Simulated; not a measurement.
**Molecular dynamics, with input and output: BSiH2SCl**

The run: molecular dynamics of BSiH2SCl. Method and program: RKS r2SCAN/def2-SVP.

The geometry comes from this level: PBE0-D4/def2-TZVP. Figures and captions count atoms from 1; the log counts them from 0 in places.

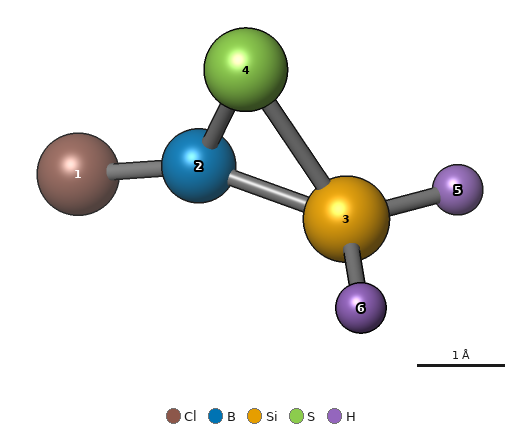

Fig. 1: The structure as given in the input (ball-and-stick view, seen at a tilt; atoms are numbered from 1 in the order of the input). Bond lengths as drawn: B–Cl 1.72 Å, B–S 1.77 Å, B–Si 1.93 Å, H–Si 1.48 Å and S–Si 2.18 Å.

Input file
```yaml
crystal:
  periodic: [false, false, false]
  atoms:
    - {symbol: Cl, position_ang: [-0.167233, -2.680102, 0.669741]}
    - {symbol: B, position_ang: [-0.268028, -1.043812, 0.142332]}
    - {symbol: Si, position_ang: [0.398216, 0.758577, -0.018798]}
    - {symbol: S, position_ang: [-1.457604, -0.105637, -0.771271]}
    - {symbol: H, position_ang: [1.332973, 1.201457, -1.079529]}
    - {symbol: H, position_ang: [0.203776, 1.805618, 1.011223]}
basis:
  gaussian: {orbitals: def2-SVP}
hamiltonian: {xc: {name: r2SCAN}}
md: {timestep: 1 fs, n_steps: 30, ensemble: nvt_nose_hoover, temperature: 700, initial_velocities: maxwell_boltzmann, seed: 286}
```

Machine: 2 threads of Arm Neoverse V1, 23 GiB of memory available, shared host.

Command:
```bash
dft run in.yaml --threads 2 --pin off --events-out ev --progress --plain --max-ram 4352MiB
```

The program's output
```
Functional definition: r2SCAN
  name "r2SCAN"
  cite "Furness, Kaplan, Ning, Perdew & Sun, J. Phys. Chem. Lett. 11, 8208 (2020) doi:10.1021/acs.jpclett.0c02405"
  cite "Furness, Kaplan, Ning, Perdew & Sun, J. Phys. Chem. Lett. 11, 9248 (2020) doi:10.1021/acs.jpclett.0c03077"
  parent r2scan
  parameter k0 = 0.174
  parameter k1 = 0.065
  parameter a1 = 4.9479
  exchange = r2scan_x(k0 = k0, k1 = k1, a1 = a1)
  correlation = r2scan_c
866 factors; their error is unknown
mean field evaluation 1: about -31931.5064 eV, gradient 2.3e1 eV
mean field evaluation 2: about -31929.0648 eV, gradient 3.6e1 eV
mean field evaluation 4: about -31933.1297 eV, gradient 2.3e0 eV
mean field evaluation 8: about -31933.1436 eV, gradient 1.8e-2 eV
mean field evaluation 16: about -31933.0777 eV, gradient 8.7e-5 eV
mean field -31933.07766745 eV, -1173.5189592613 hartree, gradient 8.7e-5 eV, S^2 0.000000; 0 other end points of the search recorded, 0 dependent functions left out
the calculation of the forces begins
reference -31933.07767523 eV, -1173.5189595472 hartree; 27, 27 occupied and 51, 51 virtual orbitals, 866 factors
md step     0: t =     0.00 fs  T =   700.0 K  F+E_penalty+E_count = -31933.07766745 eV  E_kin = 0.361928 eV  conserved = -31932.71573945 eV  (27 SCF iters)
these checks for a lower state are left out or cut short: starts, cluster_reference, orbital_swaps, neighbouring_geometries, increment
866 factors; their error is unknown
mean field -31933.06683752 eV, -1173.5185612687 hartree, gradient 1.6e-5 eV, S^2 0.000000; 0 other end points of the search recorded, 0 dependent functions left out
the calculation of the forces begins
reference -31933.06684530 eV, -1173.5185615547 hartree; 27, 27 occupied and 51, 51 virtual orbitals, 866 factors
md step     1: t =     1.00 fs  T =   679.5 K  F+E_penalty+E_count = -31933.06683752 eV  E_kin = 0.351338 eV  conserved = -31932.71549968 eV  (31 SCF iters)
[... from here on the SCF iterations and repeated set-up lines of each step are left out, up to the last step ...]
md step     2: t =     2.00 fs  T =   621.9 K  F+E_penalty+E_count = -31933.03628950 eV  E_kin = 0.321526 eV  conserved = -31932.71476612 eV  (31 SCF iters)
md step     3: t =     3.00 fs  T =   548.0 K  F+E_penalty+E_count = -31932.99732346 eV  E_kin = 0.283315 eV  conserved = -31932.71402042 eV  (31 SCF iters)
md step     4: t =     4.00 fs  T =   480.2 K  F+E_penalty+E_count = -31932.96181572 eV  E_kin = 0.248297 eV  conserved = -31932.71355008 eV  (31 SCF iters)
md step     5: t =     5.00 fs  T =   433.3 K  F+E_penalty+E_count = -31932.93743634 eV  E_kin = 0.224036 eV  conserved = -31932.71346372 eV  (31 SCF iters)
md step     6: t =     6.00 fs  T =   410.0 K  F+E_penalty+E_count = -31932.92566093 eV  E_kin = 0.211993 eV  conserved = -31932.71377736 eV  (30 SCF iters)
md step     7: t =     7.00 fs  T =   400.9 K  F+E_penalty+E_count = -31932.92153118 eV  E_kin = 0.207293 eV  conserved = -31932.71440954 eV  (31 SCF iters)
md step     8: t =     8.00 fs  T =   387.6 K  F+E_penalty+E_count = -31932.91524835 eV  E_kin = 0.200409 eV  conserved = -31932.71508732 eV  (31 SCF iters)
md step     9: t =     9.00 fs  T =   351.7 K  F+E_penalty+E_count = -31932.89680201 eV  E_kin = 0.181830 eV  conserved = -31932.71530981 eV  (31 SCF iters)
md step    10: t =    10.00 fs  T =   289.2 K  F+E_penalty+E_count = -31932.86372196 eV  E_kin = 0.149527 eV  conserved = -31932.71462734 eV  (31 SCF iters)
md step    11: t =    11.00 fs  T =   220.9 K  F+E_penalty+E_count = -31932.82706147 eV  E_kin = 0.114234 eV  conserved = -31932.71334984 eV  (32 SCF iters)
md step    12: t =    12.00 fs  T =   181.7 K  F+E_penalty+E_count = -31932.80597349 eV  E_kin = 0.093921 eV  conserved = -31932.71266045 eV  (32 SCF iters)
md step    13: t =    13.00 fs  T =   189.4 K  F+E_penalty+E_count = -31932.81053148 eV  E_kin = 0.097922 eV  conserved = -31932.71331166 eV  (32 SCF iters)
md step    14: t =    14.00 fs  T =   227.2 K  F+E_penalty+E_count = -31932.83121515 eV  E_kin = 0.117471 eV  conserved = -31932.71456692 eV  (31 SCF iters)
md step    15: t =    15.00 fs  T =   260.8 K  F+E_penalty+E_count = -31932.84908924 eV  E_kin = 0.134838 eV  conserved = -31932.71523313 eV  (32 SCF iters)
md step    16: t =    16.00 fs  T =   269.4 K  F+E_penalty+E_count = -31932.85311617 eV  E_kin = 0.139296 eV  conserved = -31932.71499116 eV  (32 SCF iters)
md step    17: t =    17.00 fs  T =   257.0 K  F+E_penalty+E_count = -31932.84579840 eV  E_kin = 0.132882 eV  conserved = -31932.71429314 eV  (29 SCF iters)
md step    18: t =    18.00 fs  T =   242.1 K  F+E_penalty+E_count = -31932.83723126 eV  E_kin = 0.125175 eV  conserved = -31932.71364481 eV  (31 SCF iters)
md step    19: t =    19.00 fs  T =   243.4 K  F+E_penalty+E_count = -31932.83734122 eV  E_kin = 0.125838 eV  conserved = -31932.71331476 eV  (30 SCF iters)
md step    20: t =    20.00 fs  T =   270.8 K  F+E_penalty+E_count = -31932.85133720 eV  E_kin = 0.140025 eV  conserved = -31932.71337739 eV  (31 SCF iters)
md step    21: t =    21.00 fs  T =   322.5 K  F+E_penalty+E_count = -31932.87821077 eV  E_kin = 0.166770 eV  conserved = -31932.71381814 eV  (30 SCF iters)
md step    22: t =    22.00 fs  T =   385.3 K  F+E_penalty+E_count = -31932.91095967 eV  E_kin = 0.199198 eV  conserved = -31932.71453109 eV  (31 SCF iters)
md step    23: t =    23.00 fs  T =   438.2 K  F+E_penalty+E_count = -31932.93854141 eV  E_kin = 0.226565 eV  conserved = -31932.71522355 eV  (31 SCF iters)
md step    24: t =    24.00 fs  T =   462.3 K  F+E_penalty+E_count = -31932.95067067 eV  E_kin = 0.239037 eV  conserved = -31932.71542082 eV  (31 SCF iters)
md step    25: t =    25.00 fs  T =   453.7 K  F+E_penalty+E_count = -31932.94502057 eV  E_kin = 0.234599 eV  conserved = -31932.71477529 eV  (31 SCF iters)
md step    26: t =    26.00 fs  T =   431.2 K  F+E_penalty+E_count = -31932.93170366 eV  E_kin = 0.222942 eV  conserved = -31932.71368127 eV  (31 SCF iters)
md step    27: t =    27.00 fs  T =   423.7 K  F+E_penalty+E_count = -31932.92682379 eV  E_kin = 0.219087 eV  conserved = -31932.71322047 eV  (31 SCF iters)
md step    28: t =    28.00 fs  T =   443.2 K  F+E_penalty+E_count = -31932.93697172 eV  E_kin = 0.229130 eV  conserved = -31932.71391694 eV  (31 SCF iters)
md step    29: t =    29.00 fs  T =   471.2 K  F+E_penalty+E_count = -31932.95194155 eV  E_kin = 0.243654 eV  conserved = -31932.71500573 eV  (31 SCF iters)
these checks for a lower state are left out or cut short: starts, cluster_reference, orbital_swaps, neighbouring_geometries, increment
866 factors; their error is unknown
mean field -31932.95536582 eV, -1173.5144647594 hartree, gradient 1.7e-5 eV, S^2 0.000000; 0 other end points of the search recorded, 0 dependent functions left out
the calculation of the forces begins
reference -31932.95537374 eV, -1173.5144650504 hartree; 27, 27 occupied and 51, 51 virtual orbitals, 866 factors
866 factors; their error is unknown
mean field evaluation 256: about -31932.9553 eV, gradient 8.9e-2 eV
mean field -31932.95536582 eV, -1173.5144647594 hartree, gradient 1.7e-5 eV, S^2 0.000000; 1 other end points of the search recorded, 0 dependent functions left out
the calculation of the forces begins
reference -31932.95537374 eV, -1173.5144650504 hartree; 27, 27 occupied and 51, 51 virtual orbitals, 866 factors
md step    30: t =    30.00 fs  T =   478.3 K  F+E_penalty+E_count = -31932.95536582 eV  E_kin = 0.247304 eV  conserved = -31932.71546514 eV  (29 SCF iters)
```

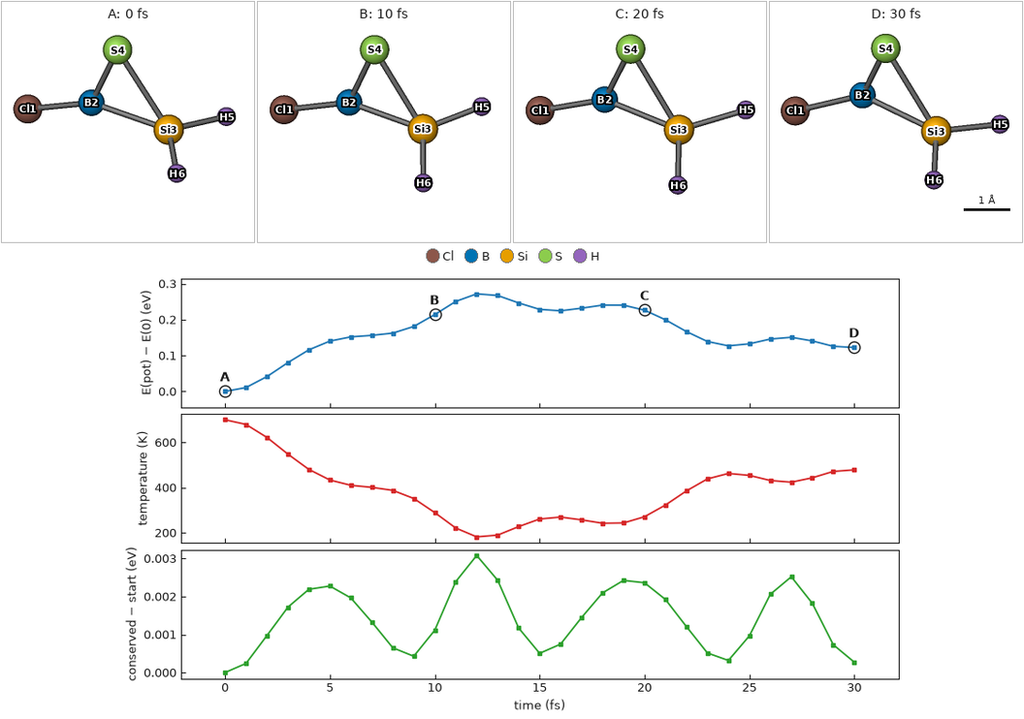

Fig. 2: Frames of the molecular dynamics (ball-and-stick, seen at a tilt) above the curves, on which the letters mark them. The trajectory kept here has 31 frames over 30 fs. The temperature starts at 700 K, ranges from 182 to 700 K and averages 366 K over the second half. The potential energy ends 0.122 eV above its first value. The conserved quantity stays within 0.0031 eV. After an unweighted best fit of the last frame on the first, the root-mean-square displacement is 0.16 Å.

```
Total energy: -31932.95537374 eV, -1173.5144650504 hartree
Atom 0 at    -0.153780    -2.676352     0.717547 Å, force    -0.113345     0.363656    -0.587258 eV/Å
Atom 1 at    -0.253345    -1.093744    -0.054586 Å, force     0.430591     0.019773     0.904706 eV/Å
Atom 2 at     0.423055     0.747990     0.006206 Å, force    -0.077110    -0.490272    -0.037550 eV/Å
Atom 3 at    -1.499858    -0.085728    -0.790719 Å, force    -0.032008     0.110821    -0.154959 eV/Å
Atom 4 at     1.300739     1.488593    -0.930449 Å, force    -0.023384    -0.109605    -0.314448 eV/Å
Atom 5 at     0.257262     1.583851     1.214549 Å, force    -0.184743     0.105626     0.189510 eV/Å
Dipole moment:     0.183216     0.181704     0.007225 e Å
```

Trajectory as extended XYZ (Å, eV, eV/Å), 16 of the 31 frames kept, from step=0 to step=30
```
6
Properties=species:S:1:pos:R:3:forces:R:3 step=0 time_fs=0.0 energy=-31933.07767 temperature=700.0
Cl   -0.1672   -2.6801    0.6697   -0.0088  -0.3405   0.0936
B    -0.2680   -1.0438    0.1423    0.1403   0.1072   0.0447
Si    0.3982    0.7586   -0.0188    0.3281   0.0977   0.1491
S    -1.4576   -0.1056   -0.7713   -0.5071  -0.0359  -0.2635
H     1.3330    1.2015   -1.0795    0.0752   0.0581  -0.1073
H     0.2038    1.8056    1.0112   -0.0277   0.1134   0.0834
6
Properties=species:S:1:pos:R:3:forces:R:3 step=2 time_fs=2.0 energy=-31933.03629 temperature=621.9
Cl   -0.1663   -2.6773    0.6727   -0.0117  -0.2140   0.0442
B    -0.2601   -1.0377    0.1363    0.0286  -0.3936   0.0237
Si    0.3914    0.7474   -0.0160    1.0860   0.7657  -0.6458
S    -1.4551   -0.1008   -0.7740   -0.6558  -0.1002  -0.1835
H     1.2899    1.2529   -1.1623   -0.4085  -0.2563   0.7015
H     0.2378    1.7474    1.0639   -0.0386   0.1984   0.0600
6
Properties=species:S:1:pos:R:3:forces:R:3 step=4 time_fs=4.0 energy=-31932.96182 temperature=480.2
Cl   -0.1653   -2.6747    0.6758   -0.0126  -0.1137   0.0029
B    -0.2520   -1.0330    0.1304   -0.1051  -0.8338  -0.0175
Si    0.3860    0.7373   -0.0141    1.4316   1.3934  -0.9119
S    -1.4534   -0.0961   -0.7770   -0.7675  -0.1806  -0.0936
H     1.2322    1.2949   -1.2191   -0.5117  -0.4234   1.1179
H     0.2703    1.6965    1.1185   -0.0347   0.1581  -0.0980
6
Properties=species:S:1:pos:R:3:forces:R:3 step=6 time_fs=6.0 energy=-31932.92566 temperature=410.0
Cl   -0.1643   -2.6723    0.6788   -0.0112  -0.0716  -0.0200
B    -0.2443   -1.0312    0.1243   -0.2472  -1.1121  -0.0939
Si    0.3826    0.7291   -0.0134    1.4178   1.7817  -0.6662
S    -1.4526   -0.0917   -0.7801   -0.8331  -0.2843   0.0106
H     1.1557    1.3212   -1.2343   -0.2871  -0.3898   1.0689
H     0.3016    1.6515    1.1693   -0.0393   0.0761  -0.2994
6
Properties=species:S:1:pos:R:3:forces:R:3 step=8 time_fs=8.0 energy=-31932.91525 temperature=387.6
Cl   -0.1634   -2.6699    0.6818   -0.0078  -0.1040  -0.0194
B    -0.2375   -1.0333    0.1180   -0.3754  -1.1629  -0.2107
Si    0.3811    0.7233   -0.0135    1.0908   1.7391   0.0116
S    -1.4529   -0.0875   -0.7832   -0.8513  -0.4077   0.1273
H     1.0688    1.3331   -1.2097    0.2054  -0.1085   0.5105
H     0.3312    1.6096    1.2088   -0.0615   0.0441  -0.4194
6
Properties=species:S:1:pos:R:3:forces:R:3 step=10 time_fs=10.0 energy=-31932.86372 temperature=289.2
Cl   -0.1625   -2.6676    0.6848   -0.0039  -0.2105   0.0039
B    -0.2321   -1.0395    0.1109   -0.4684  -0.9799  -0.3578
Si    0.3811    0.7198   -0.0136    0.5718   1.2349   0.9227
S    -1.4541   -0.0839   -0.7861   -0.8229  -0.5329   0.2470
H     0.9901    1.3415   -1.1667    0.8199   0.3868  -0.4328
H     0.3585    1.5696    1.2327   -0.0965   0.1016  -0.3830
6
Properties=species:S:1:pos:R:3:forces:R:3 step=12 time_fs=12.0 energy=-31932.80597 temperature=181.7
Cl   -0.1615   -2.6656    0.6879   -0.0009  -0.3737   0.0435
B    -0.2282   -1.0492    0.1024   -0.5157  -0.6178  -0.5100
Si    0.3819    0.7181   -0.0125    0.2663   0.6958   1.3007
S    -1.4563   -0.0809   -0.7887   -0.7479  -0.6334   0.3557
H     0.9420    1.3643   -1.1393    1.1318   0.6958  -0.9929
H     0.3822    1.5336    1.2423   -0.1337   0.2333  -0.1970
6
Properties=species:S:1:pos:R:3:forces:R:3 step=14 time_fs=14.0 energy=-31932.83121 temperature=227.2
Cl   -0.1606   -2.6640    0.6909    0.0003  -0.5611   0.0883
B    -0.2263   -1.0611    0.0922   -0.5184  -0.1643  -0.6335
Si    0.3831    0.7173   -0.0097    0.4546   0.6591   0.5614
S    -1.4595   -0.0787   -0.7909   -0.6310  -0.6882   0.4397
H     0.9356    1.4121   -1.1471    0.8596   0.3801  -0.4943
H     0.4007    1.5065    1.2445   -0.1653   0.3743   0.0384
6
Properties=species:S:1:pos:R:3:forces:R:3 step=16 time_fs=16.0 energy=-31932.85312 temperature=269.4
Cl   -0.1597   -2.6630    0.6941   -0.0012  -0.7284   0.1241
B    -0.2261   -1.0736    0.0797   -0.4824   0.2928  -0.6987
Si    0.3849    0.7175   -0.0062    0.8114   0.9377  -0.4755
S    -1.4634   -0.0772   -0.7926   -0.4888  -0.6931   0.4885
H     0.9617    1.4738   -1.1729    0.3522  -0.2362   0.3994
H     0.4129    1.4935    1.2479   -0.1912   0.4272   0.1622
6
Properties=species:S:1:pos:R:3:forces:R:3 step=18 time_fs=18.0 energy=-31932.83723 temperature=242.1
Cl   -0.1587   -2.6628    0.6974   -0.0060  -0.8285   0.1350
B    -0.2277   -1.0851    0.0647   -0.4149   0.6761  -0.6871
Si    0.3879    0.7189   -0.0033    1.0084   1.1472  -0.9530
S    -1.4678   -0.0767   -0.7937   -0.3466  -0.6582   0.4966
H     1.0017    1.5270   -1.1845   -0.0248  -0.6712   0.9258
H     0.4179    1.4965    1.2570   -0.2162   0.3346   0.0826
6
Properties=species:S:1:pos:R:3:forces:R:3 step=20 time_fs=20.0 energy=-31932.85134 temperature=270.8
Cl   -0.1578   -2.6635    0.7008   -0.0146  -0.8254   0.1060
B    -0.2307   -1.0942    0.0473   -0.3207   0.9236  -0.5889
Si    0.3922    0.7219   -0.0016    0.9821   1.1519  -0.8168
S    -1.4728   -0.0769   -0.7942   -0.2242  -0.5929   0.4638
H     1.0413    1.5554   -1.1617   -0.1843  -0.7988   0.9587
H     0.4145    1.5121    1.2689   -0.2383   0.1416  -0.1228
6
Properties=species:S:1:pos:R:3:forces:R:3 step=22 time_fs=22.0 energy=-31932.91096 temperature=385.3
Cl   -0.1569   -2.6650    0.7044   -0.0282  -0.7069   0.0284
B    -0.2349   -1.1001    0.0277   -0.1999   1.0013  -0.4010
Si    0.3978    0.7265   -0.0010    0.7073   0.8574  -0.2657
S    -1.4780   -0.0778   -0.7942   -0.1301  -0.4976   0.3920
H     1.0744    1.5539   -1.1033   -0.0984  -0.6058   0.5384
H     0.4021    1.5332    1.2763   -0.2507  -0.0483  -0.2920
6
Properties=species:S:1:pos:R:3:forces:R:3 step=24 time_fs=24.0 energy=-31932.95067 temperature=462.3
Cl   -0.1560   -2.6674    0.7080   -0.0476  -0.4888  -0.0963
B    -0.2398   -1.1024    0.0067   -0.0517   0.9090  -0.1296
Si    0.4044    0.7323   -0.0007    0.1502   0.2048   0.5225
S    -1.4833   -0.0793   -0.7936   -0.0657  -0.3690   0.2838
H     1.1046    1.5300   -1.0251    0.2664  -0.1034  -0.2641
H     0.3800    1.5527    1.2728   -0.2517  -0.1526  -0.3163
6
Properties=species:S:1:pos:R:3:forces:R:3 step=26 time_fs=26.0 energy=-31932.93170 temperature=431.2
Cl   -0.1552   -2.6702    0.7115   -0.0712  -0.2084  -0.2546
B    -0.2449   -1.1016   -0.0149    0.1168   0.6761   0.2046
Si    0.4113    0.7383    0.0003   -0.4702  -0.5325   1.1057
S    -1.4888   -0.0812   -0.7928   -0.0314  -0.2107   0.1460
H     1.1454    1.5022   -0.9568    0.6997   0.4124  -1.0186
H     0.3483    1.5666    1.2576   -0.2437  -0.1368  -0.1831
6
Properties=species:S:1:pos:R:3:forces:R:3 step=28 time_fs=28.0 energy=-31932.93697 temperature=443.2
Cl   -0.1544   -2.6733    0.7148   -0.0948   0.0891  -0.4259
B    -0.2497   -1.0983   -0.0357    0.2864   0.3559   0.5648
Si    0.4175    0.7436    0.0027   -0.5670  -0.7625   0.8374
S    -1.4943   -0.0835   -0.7918   -0.0253  -0.0416  -0.0073
H     1.2117    1.4887   -0.9253    0.6263   0.3812  -1.0008
H     0.3071    1.5756    1.2356   -0.2255  -0.0221   0.0318
6
Properties=species:S:1:pos:R:3:forces:R:3 step=30 time_fs=30.0 energy=-31932.95537 temperature=478.3
Cl   -0.1538   -2.6764    0.7175   -0.1133   0.3637  -0.5873
B    -0.2533   -1.0937   -0.0546    0.4306   0.0198   0.9047
Si    0.4231    0.7480    0.0062   -0.0771  -0.4903  -0.0376
S    -1.4999   -0.0857   -0.7907   -0.0320   0.1108  -0.1550
H     1.3007    1.4886   -0.9304   -0.0234  -0.1096  -0.3144
H     0.2573    1.5839    1.2145   -0.1847   0.1056   0.1895
```

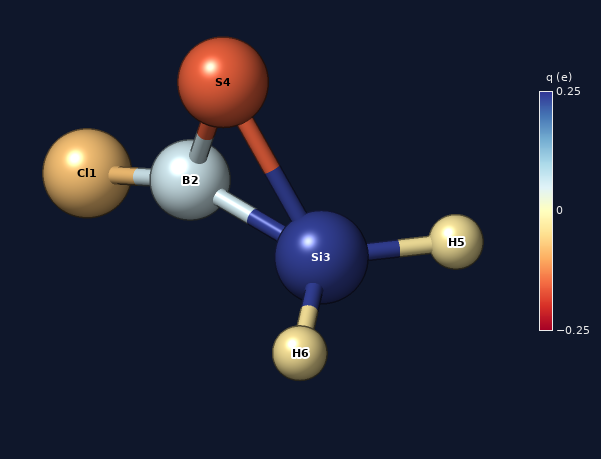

Fig. 3: Mulliken charges, as the colour of each atom (ball-and-stick view, seen at a tilt; atoms are numbered from 1 in the order of the input). By element: Cl −0.07, B +0.06, Si +0.24, S −0.16 and H −0.04 to −0.03 e.

Key numbers

| quantity | value |
| --- | --- |
| outcome | finished |
| mean temperature over the second half | 366 K |
| trajectory | 30 steps, 30 fs |
| ensemble | nvt_nose_hoover |
| temperature in the input | 700 K |
| time step | 1 fs |
| potential energy (last step) | −31932.9554 eV |
| SCF solution under orbital rotations (last step) | stable |
| largest force (length of the vector) (last step) | 1.002 eV/Å |
| dipole moment (last step) | 1.24 D |
| wall time | 75 s (CPU time 2.5 min) |
| peak memory | 0.39 GiB |

Notes

So short a trajectory is not equilibrated. The temperature stays far from the 700 K of the thermostat over the second half: the run isn't equilibrated.
